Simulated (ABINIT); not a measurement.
# The band structure of BAs

BAs in the hexagonal space group P6₃mc, with a = 3.391 Å and c = 5.610 Å. The bands below were calculated in ABINIT with the LDA functional (a plane-wave cutoff of 1197 eV). Dots are the computed points. Zero is the top of the valence band.

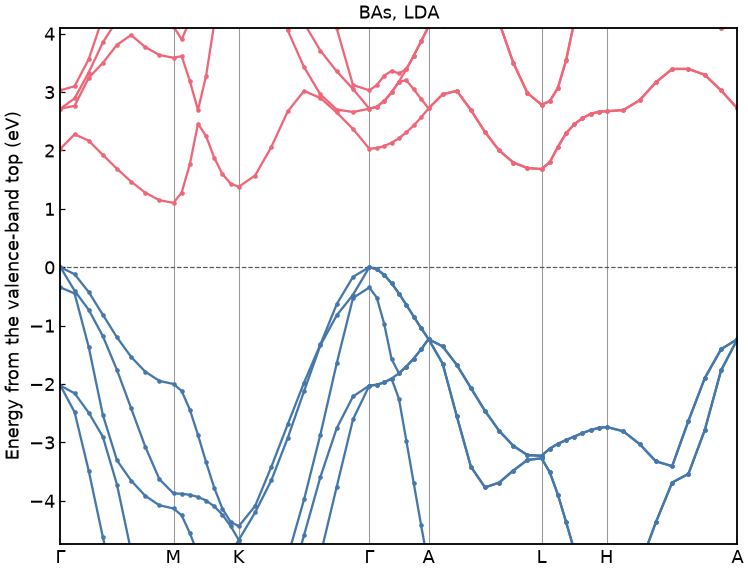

On the lines shown, the highest filled state is at Γ, the lowest empty one at M. The gap between them is 1.10 eV and indirect; the smallest vertical gap is 2.03 eV, at Γ. LDA as a rule gives too small a gap, so the measured one is probably larger. Spin–orbit coupling isn't included. BAs normally takes another structure (F4̄3m).

Wall times in the study that this comes from, which may hold more runs than are used here (ABINIT, LDA, BAs, 4 atoms, cutoff 44 Ha), all on 4 MPI ranks of Arm Neoverse V1, shared host:

| run | k-mesh | wall time |
| --- | --- | --- |
| SCF | 6×6×4 | 40 s |
| bands | – | 61 s |

Each time is that of one step. Some steps read the files of earlier runs, which need not all be listed here.
